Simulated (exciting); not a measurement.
# KPF6: the P L₂,₃ edge from the Bethe–Salpeter equation, part 2 of 2

Wanted: the near-edge spectrum and the bound core excitons at the P L₂,₃ edge of KPF6.

exciting sodium; X-ray absorption, core-level Bethe-Salpeter equation, exchange and statically screened direct term, Tamm-Dancoff, all-electron LAPW+lo PBEsol.

So far. Step 6 (Exchange alone): Maxima (height): 1.8 eV (0.21) and 11.1 eV (0.65). Against the independent-particle run the r.m.s. difference is 11 %. The highest maximum lies at 11.1 eV (0.65), against 10.8 eV (0.68). Step 7 (Direct term alone): Maxima (height): -5.8 eV (0.40), 4.1 eV (1.08) and 17.4 eV (0.27). The spectrum differs from the singlet run by 17 % r.m.s. Moving the earlier curve by -0.2 eV leaves 8 %. The highest maximum lies at 4.1 eV (1.08), against 4.3 eV (1.00).

## Step 8: Local-field cutoff

Changed against the first singlet run: cutoff of the screened term (bohr⁻¹) from 3 to 4.

Contents of input.xml:

```
<input>
  <title>KPF6</title>
  <structure speciespath="." autormt="false" epslat="1.0e-5">
    <crystal>
      <basevect>6.7260277932 3.8832739570 4.3985166213</basevect>
      <basevect>-6.7260277932 3.8832739570 4.3985166213</basevect>
      <basevect>0.0000000000 -7.7665479139 4.3985166213</basevect>
    </crystal>
    <species speciesfile="K.xml" rmt="1.892">
      <atom coord="0.5000000000 0.5000000000 0.5000000000"/>
    </species>
    <species speciesfile="P.xml" rmt="1.720">
      <atom coord="0.0000000000 0.0000000000 0.0000000000"/>
    </species>
    <species speciesfile="F.xml" rmt="1.247">
      <atom coord="0.9228094800 0.2181274100 0.2635085200"/>
      <atom coord="0.7364914800 0.0771905200 0.7818725900"/>
      <atom coord="0.7818725900 0.7364914800 0.0771905200"/>
      <atom coord="0.0771905200 0.7818725900 0.7364914800"/>
      <atom coord="0.2181274100 0.2635085200 0.9228094800"/>
      <atom coord="0.2635085200 0.9228094800 0.2181274100"/>
    </species>
  </structure>
  <groundstate do="skip" xctype="GGA_PBE_SOL" ngridk="3 3 3" rgkmax="6.5" gmaxvr="15" nempty="8" swidth="0.001" maxscl="100" epsengy="1e-5"/>
  <xs xstype="BSE" ngridk="2 2 2" ngridq="2 2 2" vkloff="0.097 0.273 0.493" rgkmax="6.5" nempty="44" gqmax="4" lmaxapwwf="5" lmaxemat="3" broad="0.01654" tevout="true">
    <energywindow intv="4.200 5.851" points="449"/>
    <screening screentype="full" nempty="70"/>
    <BSE xas="true" xasspecies="2" xasatom="1" xasedge="L23" bsetype="singlet" nstlxas="1 40"/>
    <qpointset>
      <qpoint>0 0 0</qpoint>
    </qpointset>
    <plan>
      <doonly task="xsgeneigvec"/>
      <doonly task="screen"/>
      <doonly task="scrcoulint"/>
    </plan>
  </xs>
</input>
```

Contents of input.xml for the exchange start (cutoff and plan only):

```
  gqmax="2.5"
  <plan>
    <doonly task="exccoulint"/>
  </plan>
```

Started as:

```sh
OMP_NUM_THREADS=1 mpirun -n 2 exciting
OMP_NUM_THREADS=1 mpirun -n 2 exciting
```

Numbers of over 12 decimals in the logs are rounded to 6 here.

The log of the run:

```text
| EXCITING SODIUM started for task xsgeneigvec ( 301)                          =
One-shot GS runs for BSE calculations
One-shot GS runs for k+qmt/2 grids
Info(xsgeneigvec): Generating eigenvectors for Q-point      1
Info(xsgeneigvec): Generation of eigenvectors finished
| EXCITING SODIUM started for task screen ( 430)                               =
Info(screenlauncher): Calculating screening for unshifted q-grid.
Info(screenlauncher): Number of q points:       4
Info(screenlauncher): lowest (partially)  unoccupied state:     29
Info(screenlauncher): highest (partially) occupied state  :     28
Info(screenlauncher): number of occupied states considered:   28
Info(screenlauncher): number of unoccupied states considered:   71
Info(screenlauncher): Starting loop over q-points
Info(screenlauncher): Screening for unshifted q-grid finished
Info(screenlauncher): Screening finished
| EXCITING SODIUM started for task scrcoulint ( 440)                           =
Info(scrcoulintlauncher): Setting up screened Coulomb interaction matrix W.
Info(scrcoulintlauncher): Using momentum transfer vectors from list :   1 to  1
Info(scrcoulintlauncher): Calculating screened Coulomb interaction matrix W
Info(scrcoulintlauncher): Momentum transfer list index: iqmt=  1
Info(scrcoulintlauncher): Momentum transfer: vqmtl=   0.000   0.000   0.000
Info(scrcoulintlauncher): Calculating RR block of W
Info(scrcoulint): Inspecting occupations...
Info(setranges_modxs): Number of non-reduced k-points:        8
Info(setranges_modxs): Number of states considered:       73
Info(setranges_modxs): Number of (partially) occupied states:       10
Info(setranges_modxs): Highest (partially) occupied states:       28
Info(setranges_modxs): Number of (partially) unoccupied states:       45
Info(setranges_modxs): Lowest (partially) unoccupied states:       29
Info(scrcoulint): Selecting transitions...
Info(select_transitions): Inspecting transitions in the  band interval:
  lowest occupied state:   5
  highest occupied state:  10
  lowest unoccupied state:  29
  highest unoccupied state:  68
  Opening gap with a scissor of:      0.000/H      0.000/eV
Info(select_transitions): Number of participating transitions:    1920
Info(scrcoulint): Size of file SCCLI will be about     0.030899 GB
Info(scrcoulint): Using q-grid
Info(scrcoulint): Number of reduced q-points:      4
Info(scrcoulint): Number of non-reduced q-points:      8
Info(scrcoulint): Calculating W(G1,G2,qr) fourier coefficients
Info(scrcoulint): Calculating W matrix elements
Info(scrcoulintlauncher): Screened coulomb interaction finished for iqmt=   1
| EXCITING SODIUM started for task exccoulint ( 441)                           =
Info(exccoulintlauncher): Setting up exchange interaction matrix V.
Info(exccoulintlauncher): Using momentum transfer vectors from list :   1 to  1
Info(exccoulintlauncher):Calculating exchange interaction matrix V
Info(exccoulintlauncher): Momentum transfer list index: iqmt=  1
Info(exccoulintlauncher): Momentum transfer: vqmtl=   0.000   0.000   0.000
Info(exccoulintlauncher): Calculating RR block of V
Info(exccoulint): Inspecting occupations...
Info(setranges_modxs): Number of non-reduced k-points:        8
Info(setranges_modxs): Number of states considered:       73
Info(setranges_modxs): Number of (partially) occupied states:       10
Info(setranges_modxs): Highest (partially) occupied states:       28
Info(setranges_modxs): Number of (partially) unoccupied states:       45
Info(setranges_modxs): Lowest (partially) unoccupied states:       29
Info(exccoulint): Selecting transitions...
Info(select_transitions): Inspecting transitions in the  band interval:
  lowest occupied state:   5
  highest occupied state:  10
  lowest unoccupied state:  29
  highest unoccupied state:  68
  Opening gap with a scissor of:      0.000/H      0.000/eV
Info(select_transitions): Number of participating transitions:    1920
Info(exccoulint): Size of file EXCLI will be about     0.030899 GB
```

Wall time 15 min (2 MPI ranks of Intel Xeon Platinum 8488C (Sapphire Rapids), shared host).

The run was cut off at its time limit.

## Step 9: Coarser mesh

Changed against the first singlet run: k mesh from 2×2×2 to 1×1×1.

Changes to input.xml since step 8:

```diff
@@ -24,3 +24,3 @@
   <groundstate do="skip" xctype="GGA_PBE_SOL" ngridk="3 3 3" rgkmax="6.5" gmaxvr="15" nempty="8" swidth="0.001" maxscl="100" epsengy="1e-5"/>
-  <xs xstype="BSE" ngridk="2 2 2" ngridq="2 2 2" vkloff="0.097 0.273 0.493" rgkmax="6.5" nempty="44" gqmax="4" lmaxapwwf="5" lmaxemat="3" broad="0.01654" tevout="true">
+  <xs xstype="BSE" ngridk="1 1 1" ngridq="1 1 1" vkloff="0.097 0.273 0.493" rgkmax="6.5" nempty="44" gqmax="3" lmaxapwwf="5" lmaxemat="3" broad="0.01654" tevout="true">
     <energywindow intv="4.200 5.851" points="449"/>
@@ -33,2 +33,5 @@
       <doonly task="xsgeneigvec"/>
+      <doonly task="writepmatxs"/>
+      <doonly task="scrgeneigvec"/>
+      <doonly task="scrwritepmat"/>
       <doonly task="screen"/>
```

Contents of input.xml for the exchange start (cutoff and plan only):

```
  gqmax="2.5"
  <plan>
    <doonly task="exccoulint"/>
  </plan>
```

Contents of input.xml for the last start (plan only):

```
  <plan>
    <doonly task="bse"/>
  </plan>
```

Started as:

```sh
OMP_NUM_THREADS=2 exciting
OMP_NUM_THREADS=2 exciting
OMP_NUM_THREADS=2 exciting
```

The log of the run:

```text
| EXCITING SODIUM started for task xsgeneigvec ( 301)                          =
One-shot GS runs for BSE calculations
One-shot GS runs for k+qmt/2 grids
Info(xsgeneigvec): Generating eigenvectors for Q-point      1
Info(xsgeneigvec): Generation of eigenvectors finished
| EXCITING SODIUM started for task writepmatxs ( 320)                          =
Info(writepmatxs): Momentum matrix elements finished
| EXCITING SODIUM started for task scrgeneigvec ( 401)                         =
One-shot GS runs for BSE calculations
One-shot GS runs for k+qmt/2 grids
[...]
Info(setup_bse_block): Setting up RR part of hamiltonian
Info(setup_bse_block): Singlet spin state
Info(bse): Diagonalizing RR Hamiltonian (TDA)
Info(bse): Invoking Lapack routine ZHEEVR
       240 eigen solutions found in the interval:
         i1=       1 i2=     240
Info(bse): Writing excition energies and oscillator strengths to text file.
Info(makespectrum_dist): Making spectrum using formula for coupling with time reversed AR basis.
Info(makespectrum_dist): Using formalism for vanishing momentum transfer.
Info(writederived): Writing quantities derived from the macroscopic dielectric function.
Info(bselauncher): Spectrum finished for iqmt=  1
Info(bselauncher): All done for BSE type singlet
```

Elapsed: 2.2 min, on 2 threads.

These settings are cheaper. Against the singlet run the r.m.s. difference is 21 %. The highest maximum lies at 4.6 eV (1.02), against 4.3 eV (1.00). The first bright state moves from -5.78 to -5.65 eV. The lowest bare transition of this run lies at 1.85 eV, against 0.73. A coarse mesh samples few band energies, and it inflates the long-range part of the attraction.

```csv
E (eV),first run,this run
-8.0,0.02,0.02
-7.0,0.05,0.04
-6.0,0.29,0.23
-5.0,0.25,0.25
-4.0,0.07,0.08
-3.0,0.03,0.03
-2.0,0.02,0.02
-1.0,0.03,0.03
0.0,0.03,0.04
1.0,0.06,0.06
2.0,0.12,0.11
3.0,0.25,0.20
4.0,0.87,0.73
5.0,0.75,0.80
6.0,0.30,0.35
7.0,0.14,0.16
8.0,0.09,0.08
9.0,0.08,0.07
10.0,0.08,0.11
11.0,0.08,0.10
12.0,0.07,0.06
13.0,0.07,0.07
14.0,0.09,0.10
15.0,0.11,0.13
16.0,0.16,0.34
17.0,0.26,0.34
18.0,0.27,0.21
19.0,0.24,0.15
```

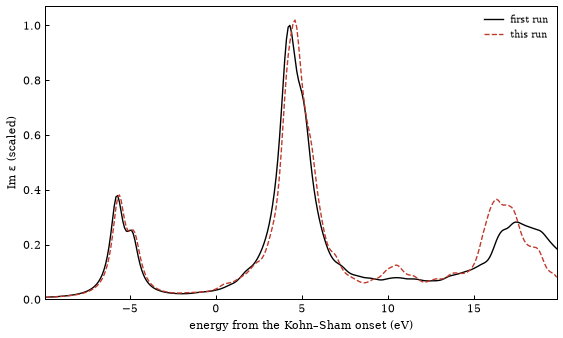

This run beside the first singlet run.

## Step 10: From independent particles to the full kernel

```csv
level,curve passes 0.15 (eV),highest maximum (eV),its height
IP,1.3,10.8,0.68
RPA,1.4,11.1,0.65
direct only,-6.3,4.1,1.08
singlet,-6.3,4.3,1.00
```

```csv
E (eV),IP,RPA,direct only,singlet
-8.0,0.00,0.00,0.02,0.02
-7.0,0.00,0.00,0.05,0.05
-6.0,0.00,0.00,0.32,0.29
-5.0,0.00,0.00,0.26,0.25
-4.0,0.00,0.00,0.07,0.07
-3.0,0.01,0.01,0.03,0.03
-2.0,0.01,0.01,0.02,0.02
-1.0,0.01,0.01,0.03,0.03
0.0,0.03,0.03,0.04,0.03
1.0,0.11,0.10,0.07,0.06
2.0,0.20,0.19,0.14,0.12
3.0,0.12,0.12,0.32,0.25
4.0,0.10,0.09,1.06,0.87
5.0,0.08,0.08,0.64,0.75
6.0,0.06,0.05,0.24,0.30
7.0,0.05,0.05,0.12,0.14
8.0,0.07,0.06,0.08,0.09
9.0,0.15,0.12,0.07,0.08
10.0,0.49,0.39,0.07,0.08
11.0,0.67,0.64,0.07,0.08
12.0,0.41,0.44,0.07,0.07
13.0,0.26,0.28,0.07,0.07
14.0,0.22,0.23,0.09,0.09
15.0,0.17,0.19,0.12,0.11
16.0,0.13,0.14,0.17,0.16
17.0,0.12,0.12,0.26,0.26
18.0,0.10,0.10,0.25,0.27
19.0,0.12,0.12,0.22,0.24
```

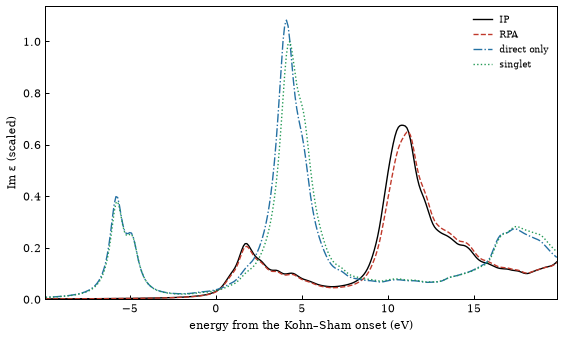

The spectrum at each level.

## Step 11: Results

```yaml
absorber_and_edge: P L₂,₃, atom 2
surroundings: 6 F at 1.62 Å (octahedral, site symmetry -3)
first_bright_state: -5.78 eV from the Kohn–Sham onset, on this mesh
highest_maximum: 4.3 eV
cost_of_the_bse_run: 15 min on 2 MPI ranks of Intel Xeon Platinum 8488C (Sapphire Rapids), shared host; the last task ran on as many threads
```

In words: Is a core exciton bound? Yes on this mesh: the first bright state (over 5 % of the brightest) lies at -5.78 eV from the Kohn–Sham onset and at -6.51 eV from the lowest bare transition of its own mesh. Exchange alone changes the independent-particle spectrum by 11 % r.m.s. Leaving exchange out of the full kernel changes the spectrum by 17 % r.m.s. A mesh of 8 points doesn't converge binding energies, and fine structure above the first lines is partly noise of the mesh. Exchange and the short-range direct term aren't converged in the kernel cutoff. The zero comes from the unshifted 3×3×3 ground-state mesh; it is exact only where the band minimum lies on that mesh. The conduction states carry no spin here, so the exchange coupling to the spinor core hole is only partly held. The Kohn–Sham onset, 126 eV, is no photon energy (tabulated edge of the element: 135 eV): the scale needs a rigid shift. No quasiparticle correction widens the gap or stretches the bands. Vibrations and energy-dependent lifetimes are left out. The structure is a Materials Project entry, computed there, and may be a hypothetical form.

[Banner, clock and machine lines of the logs are left out without a mark of their own.]

[Logs are printed without paths, hosts, clocks, repeated set-up lines and the standing remarks that a program may print on its own settings, such as how far it seeks lower states.]

[Hosts, paths, dates, database ids (printed as entryN), source tags and the programs' standing remarks are cut or masked in the printed files.]
